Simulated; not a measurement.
# Magnetic state of BaMn2Bi2 from several starts, part 2 of 2

A self-consistent run ends on one state, which hangs on the start. Several orders of BaMn2Bi2 are therefore started and their energies compared.

Plane-wave spin-polarised DFT; first run at PBEsol; each input names its own settings.

So far, largest site moment (μB): step 2 (start 1: ferro ++) 3.87; step 3 (antiferromagnetic, start moments [0.0, 3.5, -3.5, 0.0, 0.0] μB …) 3.89.

In doubt: couplings from runs with rigid moments are approximate, which bears on exchange couplings and what follows from them.

### 4. Start 3: antiferro q=(0,1/2,0) +−+−

Level of this step: PBEsol; plane-wave spin-polarised DFT, collinear, PAW, self-consistent single point; PAW set soft_1.

Wavevectors q are in fractions of the reciprocal vectors of the first cell as typed.

This order needs a doubled cell of 10 atoms.

input.yaml reads:

```yaml
crystal:
  lattice:
    - [-2.2462852742, 2.2462852742, 7.2781801451]
    - [4.4925705484, -4.4925705484, 14.5563602902]
    - [2.2462852742, 2.2462852742, -7.2781801451]
  atoms:
    - { symbol: Ba, position: [0.0, 0.0, 0.0] }
    - { symbol: Ba, position: [0.0, 0.5, 0.0] }
    - { symbol: Mn, position: [0.25, 0.375, 0.5], spin: 3.5 }
    - { symbol: Mn, position: [0.25, 0.875, 0.5], spin: -3.5 }
    - { symbol: Mn, position: [0.75, 0.125, 0.5], spin: 3.5 }
    - { symbol: Mn, position: [0.75, 0.625, 0.5], spin: -3.5 }
    - { symbol: Bi, position: [0.366788, 0.183394, 0.0] }
    - { symbol: Bi, position: [0.366788, 0.683394, 0.0] }
    - { symbol: Bi, position: [0.633212, 0.316606, 0.0] }
    - { symbol: Bi, position: [0.633212, 0.816606, 0.0] }
magnetization:
  spin_polarized: true
kpoints:
  mp_grid: { grid: [12, 6, 12] }
hamiltonian:
  xc: pbesol
  pseudopotentials: { kind: paw, paw: { folder: soft_1 }, xc_functional: pbe }
scf:
  occupations: { method: fermi_dirac, width: 0.1 }
  lower_state_search: "off"
checkpoint:
  write: ground.run
  compress: false
  write_wavefunctions: false
  write_every: 100000
```

Launch:

```bash
> dft run input.yaml --threads 4 --pin off --max-ram 8192MiB --backend cpu --events-out ev --progress --plain --runs-dir out
```

Numbers of over 12 decimals in the logs are rounded to 6 here.

What it wrote:

```text
[...]
Crystal: 10 atoms, lattice volume = 293.794 Å³
Basis set: ecut = 420 eV, 5729 PW (Γ), FFT grids on a1+a3, a2+2a3, a3
Bands: 93, of which v1, the nominal top of the filled ones, is band 70 counted from 1 (69 counted from 0)
Symmetry: 4 space group operations
[...]
k-points: 242 of 864
[...]
Starting moments: Σ|m| = 14 μB on 4 of 10 sites
[...]
Free energy (F): -76179.200046 eV
[...]
Internal energy: -76179.021579 eV  (E = F + TS)
E sigma→0 (E₀):  -76179.110813 eV
Entropy (-TS):   -0.178467 eV (-17.847 meV/atom)
Fermi energy:    10.216404 eV
[...]
[key lines of the parts left out:]
SCF converged after 15 iterations
Magnetization: 0.0000 μB (70.0000 up, 70.0000 down)
```

It took 2.5 min on 4 threads of Arm Neoverse V2, shared host; peak memory 6 GiB.

Site moment by atom:

| atom | site moment (μB) |
| --- | --- |
| Ba1 | 0.00 |
| Ba2 | 0.00 |
| Mn3 | 3.87 |
| Mn4 | -3.87 |
| Mn5 | 3.87 |
| Mn6 | -3.87 |
| Bi7 | -0.01 |
| Bi8 | 0.01 |
| Bi9 | -0.01 |
| Bi10 | 0.01 |

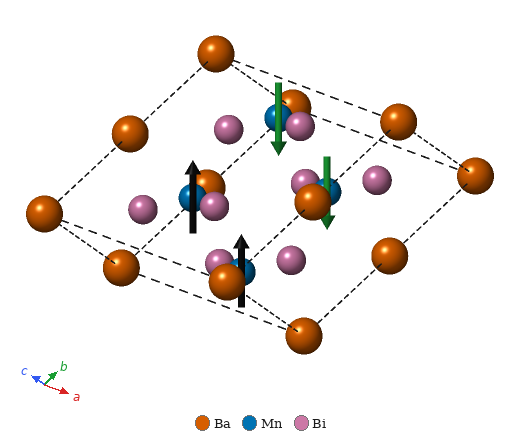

Site moment as arrows, the longest 3.87 μB. Up and down stand for the sign. Arrows give size and sign along the axis of quantisation, drawn up and down the page. The two directions have two colours. Some periodic images of atoms are drawn too.

The run ends antiferromagnetic, with moments up to 3.87 μB, 48.0 meV an atom below the first run in free energy.

### 5. Run 4 (antiferro q=(0,0,1/2) +−+−)

A self-consistent run from these starting moments shows which magnetic state they lead to.

The cell is doubled to 10 atoms to hold this order.

This run holds the same structure in another cell (b 15.883 → 7.941 Å, c 7.941 → 15.883 Å).

input.yaml, the sections that differ from step 4:

```yaml
crystal:
  lattice:
    - [-2.2462852742, 2.2462852742, 7.2781801451]
    - [2.2462852742, -2.2462852742, 7.2781801451]
    - [4.4925705484, 4.4925705484, -14.5563602902]
  atoms:
    - { symbol: Ba, position: [0.0, 0.0, 0.0] }
    - { symbol: Ba, position: [0.0, 0.0, 0.5] }
    - { symbol: Mn, position: [0.25, 0.75, 0.25], spin: 3.5 }
    - { symbol: Mn, position: [0.25, 0.75, 0.75], spin: -3.5 }
    - { symbol: Mn, position: [0.75, 0.25, 0.25], spin: 3.5 }
    - { symbol: Mn, position: [0.75, 0.25, 0.75], spin: -3.5 }
    - { symbol: Bi, position: [0.366788, 0.366788, 0.0] }
    - { symbol: Bi, position: [0.366788, 0.366788, 0.5] }
    - { symbol: Bi, position: [0.633212, 0.633212, 0.0] }
    - { symbol: Bi, position: [0.633212, 0.633212, 0.5] }
kpoints:
  mp_grid: { grid: [12, 12, 6] }
# magnetization, hamiltonian, scf, checkpoint: as in step 4
```

What it wrote:

```text
[...]
Crystal: 10 atoms, lattice volume = 293.794 Å³
Basis set: ecut = 420 eV, 5719 PW (Γ)
Bands: 93, of which v1, the nominal top of the filled ones, is band 70 counted from 1 (69 counted from 0)
Symmetry: 8 space group operations
[...]
k-points: 154 of 864
[...]
Starting moments: Σ|m| = 14 μB on 4 of 10 sites
[...]
Free energy (F): -76179.267884 eV
[...]
Internal energy: -76179.159975 eV  (E = F + TS)
E sigma→0 (E₀):  -76179.213930 eV
Entropy (-TS):   -0.107909 eV (-10.791 meV/atom)
Fermi energy:    10.185617 eV
[...]
[key lines of the parts left out:]
SCF converged after 14 iterations
Magnetization: 0.0000 μB (70.0000 up, 70.0000 down)
```

Wall time 81 s (4 threads); peak memory 4.3 GiB.

The run ends antiferromagnetic, with moments up to 3.88 μB, 54.8 meV an atom below the first run in free energy.

### 6. Ranking

Lowest of the starts tried; no proof of the ground state. Ranking, by row:

| typed order | final state | order kept | energy over the lowest (meV an atom) | energy (meV a magnetic atom) | largest moment (μB) | net moment (μB a cell) | atoms |
| --- | --- | --- | --- | --- | --- | --- | --- |
| antiferro +- | antiferromagnetic | yes | 0 | 0 | 3.888 | 0 | 5 |
| antiferro q=(0,0,1/2) +-+- | antiferromagnetic | yes | 40.89 | 102.2 | 3.881 | 0 | 10 |
| antiferro q=(0,1/2,0) +-+- | antiferromagnetic | yes | 47.68 | 119.2 | 3.873 | 0 | 10 |
| ferro ++ | ferromagnetic | yes | 95.65 | 239.1 | 3.865 | 8.173 | 5 |

### 7. Do the couplings give these energies?

Couplings from a run on the lowest state (rigid moments), the nearest shells, then any above a tenth of the largest J:

| pair | distance (Å) | mean J (meV) | range within the shell (meV) |
| --- | --- | --- | --- |
| Mn–Mn | 3.18 | -35.1 | 0 |
| Mn–Mn | 4.49 | -9.09 | 0 |
| Mn–Mn | 6.35 | 0.544 | 0 |
| Mn–Mn | 7.10 | 0.887 | 0 |
| Mn–Mn | 7.28 | -3.39 | 0 |
| Mn–Mn | 7.94 | 0.180 | 0 |
| Mn–Mn | 8.55 | 0.0504 | 0.53 |
| Mn–Mn | 8.99 | 0.414 | 0 |

With E = −Σ J e·e over ordered pairs, summed pair by pair out to 11.56 Å, the orders cost (meV a magnetic atom):

| typed order | self-consistent | from the couplings |
| --- | --- | --- |
| antiferro +- | 0.0 | 0.0 |
| antiferro q=(0,0,1/2) +-+- | 102.2 | 73.2 |
| antiferro q=(0,1/2,0) +-+- | 119.2 | 109.7 |
| ferro ++ | 239.1 | 275.1 |

### 8. Summary of results

- lowest state found: antiferromagnetic (typed antiferro +−)
- largest site moment in that state: 3.89 μB
- net moment a cell in that state: 0 μB
- next state: antiferromagnetic, 102 meV a magnetic atom higher

What this shows: Of the runs that finished, the antiferromagnetic state from the start «antiferro +−» lies lowest, with moments up to 3.89 μB, 102 meV a magnetic atom below the next, another antiferromagnetic state. The moments on Mn change by no more than 1 % between the orders, so they keep their size. The couplings rank the orders as the self-consistent runs do; the largest miss is 36.0 meV, on an order at 239 meV.

To bear in mind: Only free energies at a smearing of 0.1 eV are compared; with states at the Fermi level the differences shift at zero width. Only 4 distinct end states were reached, which is no proof of the ground state: further patterns and wavevectors are not in the ranking. The cell is a computed entry of a database, at its computed volume; whether it is the phase that this substance takes at low temperature was not checked, so the results belong to this structure alone. The program's own search for lower states was off in the run that this rests on.

[Logs and program files are shortened in this print: banners, set-up blocks, solver, clock and traceback lines can be left out without a mark of their own.]

[Logs are printed without paths, hosts, clocks, repeated set-up lines and the standing remarks that a program may print on its own settings, such as how far it seeks lower states.]

[Hosts, paths, dates, database ids (printed as entryN), source tags and the programs' standing remarks are cut or masked in the printed files.]

[Where a cell is said to come from a database of computed structures, the database is the Materials Project.]
